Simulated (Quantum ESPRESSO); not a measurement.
## CrTe2: which magnetic order is lowest

Wanted: the moments of CrTe2 and the energy of each order that was tried.

Method: LDA; plane waves with GBRV 1.5 LDA potentials, no spin-orbit coupling, in Quantum ESPRESSO 7.5.

## 1. The starting structure

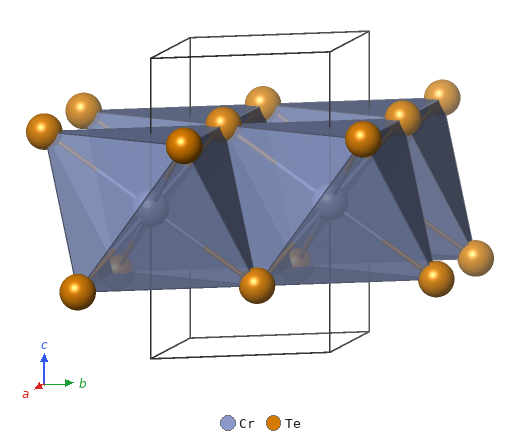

The cell as given, slightly off an axis (chromium light blue, tellurium orange). Some periodic images of atoms are drawn too.

The cell comes from Materials Project 2023-11-01, a database of computed structures, and need not be the stable phase.

## 2. Start 1: ferro +

The signs are those of the starting moments on the seeded atoms, the atoms that are given a moment.

The input, pw.in:

```
&CONTROL
  calculation = 'scf'
  prefix = 'pwscf'
  outdir = './tmp'
  pseudo_dir = './pseudo'
  disk_io = 'nowf'
/
&SYSTEM
  ibrav = 0
  celldm(1) = 8
  nat = 3
  ntyp = 2
  ecutwfc = 40
  ecutrho = 280
  nbnd = 22
  occupations = 'smearing'
  smearing = 'fd'
  degauss = 0.00367493
  nspin = 2
  starting_magnetization(1) = 0.2143
  starting_magnetization(2) = 0
/
&ELECTRONS
  conv_thr = 6d-09
  electron_maxstep = 150
  mixing_beta = 0.3
/
ATOMIC_SPECIES
Cr     51.9961 cr_lda_v1.5.uspp.F.UPF
Te    127.6000 te_lda_v1.uspp.F.UPF
CELL_PARAMETERS alat
   0.9125628217029    0.0000000000000    0.0000000000000
  -0.4562814108632    0.7903025861580    0.0000000000000
   0.0000000000000    0.0000000000000    1.4644322082627
ATOMIC_POSITIONS crystal
Cr      0.0000000000    0.0000000000    0.5000000000
Te      0.3333333300    0.6666666700    0.2521245300
Te      0.6666666700    0.3333333300    0.7478754700
K_POINTS automatic
6 6 6 0 0 0
```

On the command line:

```
$ OMP_NUM_THREADS=1 mpirun -n 4 pw.x -nk 4 -in pw.in > pw.out
```

Output:

```text
Program PWSCF v.7.5 starts

     Message from routine setup:
     using ibrav=0 with symmetry is DISCOURAGED, use correct ibrav instead

     K-points division:     npool     =       4
     Subspace diagonalization in iterative solution of the eigenvalue problem:

     G-vector sticks info
     --------------------
     sticks:   dense  smooth     PW     G-vecs:    dense   smooth      PW
     Sum        1039     583    187                42873    18485    3043

     Using Slab Decomposition

     bravais-lattice index     =            0
     lattice parameter (alat)  =       8.0000  a.u.
     unit-cell volume          =     540.7486 (a.u.)^3
     number of atoms/cell      =            3
     number of atomic types    =            2
     number of electrons       =        26.00
     number of Kohn-Sham states=           22
     kinetic-energy cutoff     =      40.0000  Ry
     charge density cutoff     =     280.0000  Ry
     scf convergence threshold =      6.0E-09
     mixing beta               =       0.3000
     number of iterations used =            8  plain     mixing
     Exchange-correlation= SLA  PZ   NOGX NOGC
                           (   1   1   0   0   0   0   0)

     celldm(1)=   8.000000  celldm(2)=   0.000000  celldm(3)=   0.000000
     celldm(4)=   0.000000  celldm(5)=   0.000000  celldm(6)=   0.000000

     crystal axes: (cart. coord. in units of alat)
               a(1) = (   0.912563   0.000000   0.000000 )
               a(2) = (  -0.456281   0.790303   0.000000 )
               a(3) = (   0.000000   0.000000   1.464432 )

     reciprocal axes: (cart. coord. in units 2 pi/alat)
               b(1) = (  1.095815  0.632669 -0.000000 )
               b(2) = (  0.000000  1.265338  0.000000 )
               b(3) = (  0.000000 -0.000000  0.682859 )

     PseudoPot. # 1 for Cr read from file:
     cr_lda_v1.5.uspp.F.UPF
     Pseudo is Ultrasoft + core correction, Zval = 14.0
     Generated by new atomic code, or converted to UPF format
     Using radial grid of  857 points,  6 beta functions with:
                l(1) =   0
                l(2) =   0
                l(3) =   1
                l(4) =   1
                l(5) =   2
                l(6) =   2
     Q(r) pseudized with  8 coefficients,  rinner =    0.950   0.950   0.950
                                                       0.950   0.950

     PseudoPot. # 2 for Te read from file:
     te_lda_v1.uspp.F.UPF
     Pseudo is Ultrasoft + core correction, Zval =  6.0
     Generated by new atomic code, or converted to UPF format
     Using radial grid of  891 points,  5 beta functions with:
                l(1) =   0
                l(2) =   0
                l(3) =   1
                l(4) =   1
                l(5) =   2
     Q(r) pseudized with  6 coefficients,  rinner =    1.800   1.800   1.800
                                                       1.800   1.800

     atomic species   valence    mass     pseudopotential
     Cr               14.00    51.99610     Cr( 1.00)
     Te                6.00   127.60000     Te( 1.00)

     Starting magnetic structure
     atomic species   magnetization
     Cr              0.214
     Te              0.000

     12 Sym. Ops., with inversion, found

   Cartesian axes

     site n.     atom                  positions (alat units)
         1        Cr     tau(   1) = (   0.0000000   0.0000000   0.7322161  )
         2        Te     tau(   2) = (  -0.0000000   0.5268684   0.3692193  )
         3        Te     tau(   3) = (   0.4562814   0.2634342   1.0952129  )

     number of k points=    34  Fermi-Dirac smearing, width (Ry)=  0.0037
                       cart. coord. in units 2pi/alat
        k(    1) = (   0.0000000   0.0000000   0.0000000), wk =   0.0046296
        k(    2) = (   0.0000000   0.0000000   0.1138098), wk =   0.0092593
        k(    3) = (   0.0000000   0.0000000   0.2276195), wk =   0.0092593
        k(    4) = (   0.0000000   0.0000000  -0.3414293), wk =   0.0046296
        k(    5) = (   0.0000000   0.2108897   0.0000000), wk =   0.0277778
        [... 29 further k-points ...]

     Dense  grid:    42873 G-vectors     FFT dimensions: (  40,  40,  64)

     Smooth grid:    18485 G-vectors     FFT dimensions: (  30,  30,  48)

     Generating pointlists ...
     new r_m :   0.2639 (alat units)  2.1114 (a.u.) for type    1
     new r_m :   0.2639 (alat units)  2.1114 (a.u.) for type    2

     Initial potential from superposition of free atoms

     starting charge      24.9996, renormalised to      26.0000

     negative rho (up, down):  7.811E-04 5.028E-04
     Starting wfcs are   18 randomized atomic wfcs +    4 random wfcs

     Self-consistent Calculation

     iteration #  1     ecut=    40.00 Ry     beta= 0.30
     Davidson diagonalization with overlap
     ethr =  1.00E-02,  avg # of iterations =  5.6

     negative rho (up, down):  5.106E-04 8.584E-04

     total energy              =    -228.48317774 Ry
     estimated scf accuracy    <       0.49081806 Ry

     total magnetization       =     2.24 Bohr mag/cell
     absolute magnetization    =     2.83 Bohr mag/cell

     iteration #  2     ecut=    40.00 Ry     beta= 0.30
     Davidson diagonalization with overlap
     ethr =  1.89E-03,  avg # of iterations =  2.0

     negative rho (up, down):  3.086E-04 9.110E-04

     total energy              =    -228.46622398 Ry
     estimated scf accuracy    <       0.82706846 Ry

     total magnetization       =     2.63 Bohr mag/cell
     absolute magnetization    =     3.13 Bohr mag/cell

     iteration #  3     ecut=    40.00 Ry     beta= 0.30
     Davidson diagonalization with overlap
     ethr =  1.89E-03,  avg # of iterations =  1.0

     negative rho (up, down):  9.443E-07 1.167E-03

     total energy              =    -228.56143409 Ry
     estimated scf accuracy    <       0.14378450 Ry

     total magnetization       =     2.26 Bohr mag/cell
     absolute magnetization    =     3.02 Bohr mag/cell

     [... further iterations left out ...]

     iteration #  9     ecut=    40.00 Ry     beta= 0.30
     Davidson diagonalization with overlap
     ethr =  9.69E-09,  avg # of iterations =  1.9

     negative rho (up, down):  0.000E+00 1.627E-03

     total energy              =    -228.57507217 Ry
     estimated scf accuracy    <       0.00000035 Ry

     total magnetization       =     2.40 Bohr mag/cell
     absolute magnetization    =     3.30 Bohr mag/cell

     iteration # 10     ecut=    40.00 Ry     beta= 0.30
     Davidson diagonalization with overlap
     ethr =  1.36E-09,  avg # of iterations =  2.1

     negative rho (up, down):  0.000E+00 1.628E-03

     total energy              =    -228.57507228 Ry
     estimated scf accuracy    <       0.00000006 Ry

     total magnetization       =     2.40 Bohr mag/cell
     absolute magnetization    =     3.30 Bohr mag/cell

     iteration # 11     ecut=    40.00 Ry     beta= 0.30
     Davidson diagonalization with overlap
     ethr =  2.47E-10,  avg # of iterations =  2.5

     negative rho (up, down):  0.000E+00 1.628E-03

     total energy              =    -228.57507233 Ry
     estimated scf accuracy    <       0.00000001 Ry

     total magnetization       =     2.40 Bohr mag/cell
     absolute magnetization    =     3.31 Bohr mag/cell

     iteration # 12     ecut=    40.00 Ry     beta= 0.30
     Davidson diagonalization with overlap
     ethr =  5.49E-11,  avg # of iterations =  2.2

     negative rho (up, down):  0.000E+00 1.628E-03

     Magnetic moment per site  (integrated on atomic sphere of radius R)
     atom   1 (R=0.264)  charge= 12.5095  magn=  2.6381
     atom   2 (R=0.264)  charge=  3.1630  magn= -0.1403
     atom   3 (R=0.264)  charge=  3.1630  magn= -0.1403

     End of self-consistent calculation

     [... lines left out ...]
     the Fermi energy is     7.1032 ev

!    total energy              =    -228.57507233 Ry
     estimated scf accuracy    <          6.5E-10 Ry
     smearing contrib. (-TS)   =      -0.00118440 Ry
     internal energy E=F+TS    =    -228.57388793 Ry

     The total energy is F=E-TS. E is the sum of the following terms:
     one-electron contribution =    -150.48139009 Ry
     hartree contribution      =      83.59863898 Ry
     xc contribution           =     -51.02432178 Ry
     ewald contribution        =    -110.66681504 Ry

     total magnetization       =     2.40 Bohr mag/cell
     absolute magnetization    =     3.31 Bohr mag/cell

     convergence has been achieved in  12 iterations

=------------------------------------------------------------------------------=
   JOB DONE.
=------------------------------------------------------------------------------=
```

The job ended after 30 s (4 MPI ranks of Arm Neoverse N1, shared host; peak memory 0.45 GiB; 2 min of CPU time).

Spin moment in the atom's sphere by atom:

```
atom  spin moment in the atom's sphere (μB)
 Cr1                                   2.64
 Te2                                  -0.14
 Te3                                  -0.14
```

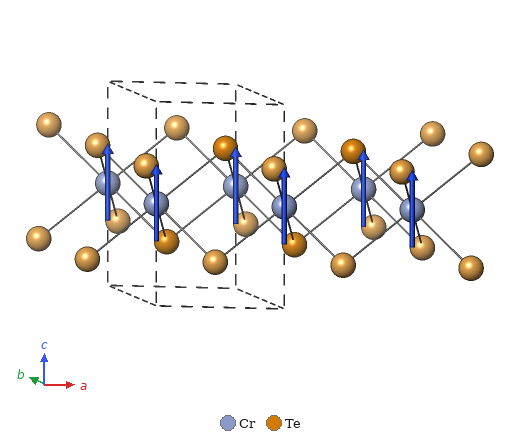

Spin moment in the atom's sphere as arrows, the longest 2.64 μB. Up and down stand for the sign. Arrows give size and sign along the axis of quantisation, drawn up and down the page. 2×1×1 cells are drawn. Some periodic images of atoms are drawn too.

Read from the output:

- smearing term TS: 0.01611 eV
- magnetization: 2.405 μB
- absolute magnetization: 3.306 μB
- final state: ferromagnetic

## 3. Run 2 (antiferro q=(0,1/2,1/2) +−)

The cell is doubled to 6 atoms to hold this order. The wavevector q is in fractions of the reciprocal vectors of the crystal's primitive cell, as the cells of these inputs are built from it; moments change sign between cells as cos(2π q·R).

The input, pw.in:

```
&CONTROL
  calculation = 'scf'
  prefix = 'pwscf'
  outdir = './tmp'
  pseudo_dir = './pseudo'
  disk_io = 'nowf'
/
&SYSTEM
  ibrav = 0
  celldm(1) = 8
  nat = 6
  ntyp = 3
  ecutwfc = 40
  ecutrho = 280
  nbnd = 36
  occupations = 'smearing'
  smearing = 'fd'
  degauss = 0.00367493
  nspin = 2
  starting_magnetization(1) = 0.2143
  starting_magnetization(2) = -0.2143
  starting_magnetization(3) = 0
/
&ELECTRONS
  conv_thr = 1.2d-08
  electron_maxstep = 150
  mixing_beta = 0.3
/
ATOMIC_SPECIES
Cr1    51.9961 cr_lda_v1.5.uspp.F.UPF
Cr2    51.9961 cr_lda_v1.5.uspp.F.UPF
Te    127.6000 te_lda_v1.uspp.F.UPF
CELL_PARAMETERS alat
   0.9125628217029    0.0000000000000    0.0000000000000
  -0.9125628217265    1.5806051723159    0.0000000000000
  -0.4562814108632    0.7903025861580    1.4644322082627
ATOMIC_POSITIONS crystal
Cr1     0.0000000000    0.7500000000    0.5000000000
Cr2     0.0000000000    0.2500000000    0.5000000000
Te      0.3333333300    0.2072710700    0.2521245300
Te      0.3333333300    0.7072710700    0.2521245300
Te      0.6666666700    0.7927289300    0.7478754700
Te      0.6666666700    0.2927289300    0.7478754700
K_POINTS automatic
6 3 6 0 0 0
```

Output:

```text
[banner, memory and clock lines left out]
Program PWSCF v.7.5 starts

     Message from routine setup:
     using ibrav=0 with symmetry is DISCOURAGED, use correct ibrav instead

     bravais-lattice index     =            0
     lattice parameter (alat)  =       8.0000  a.u.
     unit-cell volume          =    1081.4972 (a.u.)^3
     number of atoms/cell      =            6
     number of atomic types    =            3
     number of electrons       =        52.00
     number of Kohn-Sham states=           36
     kinetic-energy cutoff     =      40.0000  Ry
     charge density cutoff     =     280.0000  Ry
     scf convergence threshold =      1.2E-08
     mixing beta               =       0.3000
     number of iterations used =            8  plain     mixing
     Exchange-correlation= SLA  PZ   NOGX NOGC
                           (   1   1   0   0   0   0   0)

     celldm(1)=   8.000000  celldm(2)=   0.000000  celldm(3)=   0.000000
     celldm(4)=   0.000000  celldm(5)=   0.000000  celldm(6)=   0.000000

     crystal axes: (cart. coord. in units of alat)
               a(1) = (   0.912563   0.000000   0.000000 )
               a(2) = (  -0.912563   1.580605   0.000000 )
               a(3) = (  -0.456281   0.790303   1.464432 )

     reciprocal axes: (cart. coord. in units 2 pi/alat)
               b(1) = (  1.095815  0.632669 -0.000000 )
               b(2) = (  0.000000  0.632669 -0.341429 )
               b(3) = (  0.000000 -0.000000  0.682859 )

     PseudoPot. # 1 for Cr read from file:
     cr_lda_v1.5.uspp.F.UPF
     Pseudo is Ultrasoft + core correction, Zval = 14.0

     PseudoPot. # 2 for Cr read from file:
     cr_lda_v1.5.uspp.F.UPF
     Pseudo is Ultrasoft + core correction, Zval = 14.0

     PseudoPot. # 3 for Te read from file:
     te_lda_v1.uspp.F.UPF
     Pseudo is Ultrasoft + core correction, Zval =  6.0

     atomic species   valence    mass     pseudopotential
     Cr1              14.00    51.99610     Cr( 1.00)
     Cr2              14.00    51.99610     Cr( 1.00)
     Te                6.00   127.60000     Te( 1.00)

     Starting magnetic structure
     atomic species   magnetization
     Cr1             0.214
     Cr2            -0.214
     Te              0.000

      4 Sym. Ops., with inversion, found ( 2 have fractional translation)

   Cartesian axes

     site n.     atom                  positions (alat units)
         1        Cr1    tau(   1) = (  -0.9125628   1.5806052   0.7322161  )
         2        Cr2    tau(   2) = (  -0.4562814   0.7903026   0.7322161  )
         3        Te     tau(   3) = (  -0.0000000   0.5268684   0.3692193  )
         4        Te     tau(   4) = (  -0.4562814   1.3171710   0.3692193  )
         5        Te     tau(   5) = (  -0.4562814   1.8440394   1.0952129  )
         6        Te     tau(   6) = (   0.0000000   1.0537368   1.0952129  )

     number of k points=    34  Fermi-Dirac smearing, width (Ry)=  0.0037
                       cart. coord. in units 2pi/alat
        k(    1) = (   0.0000000   0.0000000   0.0000000), wk =   0.0092593
        k(    2) = (   0.0000000   0.0000000   0.1138098), wk =   0.0185185
        k(    3) = (   0.0000000   0.0000000   0.2276195), wk =   0.0185185
        k(    4) = (   0.0000000   0.0000000  -0.3414293), wk =   0.0092593
        k(    5) = (   0.0000000   0.2108897  -0.1138098), wk =   0.0185185
        [... 29 further k-points ...]

     Dense  grid:    85649 G-vectors     FFT dimensions: (  40,  80,  75)

     Smooth grid:    36973 G-vectors     FFT dimensions: (  30,  60,  60)

     Generating pointlists ...
     new r_m :   0.2639 (alat units)  2.1114 (a.u.) for type    1
     new r_m :   0.2639 (alat units)  2.1114 (a.u.) for type    2
     new r_m :   0.2639 (alat units)  2.1114 (a.u.) for type    3

     Initial potential from superposition of free atoms

     starting charge      49.9992, renormalised to      52.0000

     negative rho (up, down):  3.736E-04 3.736E-04
     Starting wfcs are   36 randomized atomic wfcs

     Self-consistent Calculation

     iteration #  1     ecut=    40.00 Ry     beta= 0.30
     Davidson diagonalization with overlap
     ethr =  1.00E-02,  avg # of iterations =  4.5

     negative rho (up, down):  7.128E-04 7.124E-04

     total energy              =    -456.98155070 Ry
     estimated scf accuracy    <       0.90048910 Ry

     total magnetization       =    -0.00 Bohr mag/cell
     absolute magnetization    =     5.26 Bohr mag/cell

     iteration #  2     ecut=    40.00 Ry     beta= 0.30
     Davidson diagonalization with overlap
     ethr =  1.73E-03,  avg # of iterations =  2.1

     negative rho (up, down):  7.930E-04 7.918E-04

     total energy              =    -456.94837988 Ry
     estimated scf accuracy    <       1.53841873 Ry

     total magnetization       =    -0.00 Bohr mag/cell
     absolute magnetization    =     6.04 Bohr mag/cell

     [... further iterations left out ...]

     iteration # 12     ecut=    40.00 Ry     beta= 0.30
     Davidson diagonalization with overlap
     ethr =  3.51E-10,  avg # of iterations =  2.5

     negative rho (up, down):  2.437E-03 2.437E-03

     total energy              =    -457.14039850 Ry
     estimated scf accuracy    <       0.00000008 Ry

     total magnetization       =    -0.00 Bohr mag/cell
     absolute magnetization    =     6.01 Bohr mag/cell

     iteration # 13     ecut=    40.00 Ry     beta= 0.30
     Davidson diagonalization with overlap
     ethr =  1.47E-10,  avg # of iterations =  2.2

     negative rho (up, down):  2.437E-03 2.437E-03

     Magnetic moment per site  (integrated on atomic sphere of radius R)
     atom   1 (R=0.264)  charge= 12.5115  magn=  2.5803
     atom   2 (R=0.264)  charge= 12.5115  magn= -2.5804
     atom   3 (R=0.264)  charge=  3.1619  magn=  0.0179
     atom   4 (R=0.264)  charge=  3.1619  magn= -0.0179
     atom   5 (R=0.264)  charge=  3.1619  magn= -0.0179
     atom   6 (R=0.264)  charge=  3.1619  magn=  0.0179

     End of self-consistent calculation

     [... lines left out ...]
     the Fermi energy is     7.1685 ev

!    total energy              =    -457.14039853 Ry
     estimated scf accuracy    <          8.7E-09 Ry
     smearing contrib. (-TS)   =      -0.00206322 Ry
     internal energy E=F+TS    =    -457.13833531 Ry

     The total energy is F=E-TS. E is the sum of the following terms:
     one-electron contribution =    -300.96435023 Ry
     hartree contribution      =     167.19944523 Ry
     xc contribution           =    -102.03980023 Ry
     ewald contribution        =    -221.33363008 Ry

     total magnetization       =    -0.00 Bohr mag/cell
     absolute magnetization    =     6.01 Bohr mag/cell

     convergence has been achieved in  13 iterations
```

Elapsed: 2.2 min, on 4 MPI ranks; peak memory 0.96 GiB.

Spin moment in the atom's sphere by atom:

```
atom  spin moment in the atom's sphere (μB)
 Cr1                                   2.58
 Cr2                                  -2.58
 Te3                                   0.02
 Te4                                  -0.02
 Te5                                  -0.02
 Te6                                   0.02
```

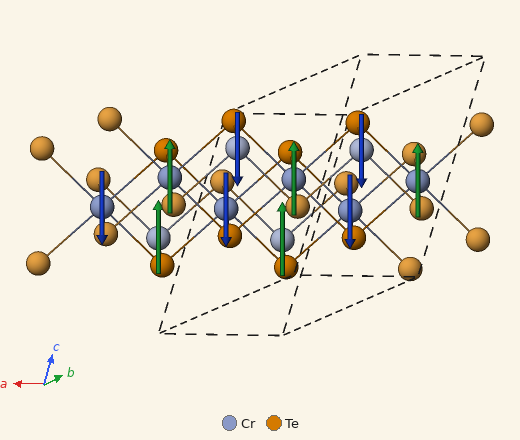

Spin moment in the atom's sphere as arrows, the longest 2.58 μB. Up and down stand for the sign. Arrows give size and sign along the axis of quantisation, drawn up and down the page. The two directions have two colours. 2×1×1 cells are drawn. Some periodic images of atoms are drawn too.

This step gave:

| Quantity | Value |
| --- | --- |
| smearing term TS | 0.02807 eV |
| magnetization | 0 μB |
| absolute magnetization | 6.012 μB |
| final state | antiferromagnetic |

(Part 1 of 2 ends here.)

[Logs and program files are shortened in this print: banners, set-up blocks, solver, clock and traceback lines can be left out without a mark of their own.]

[Logs are printed without paths, hosts, clocks, repeated set-up lines and the standing remarks that a program may print on its own settings, such as how far it seeks lower states.]

[Hosts, paths, dates, database ids (printed as entryN), source tags and the programs' standing remarks are cut or masked in the printed files.]

[Where a cell is said to come from a database of computed structures, the database is the Materials Project.]
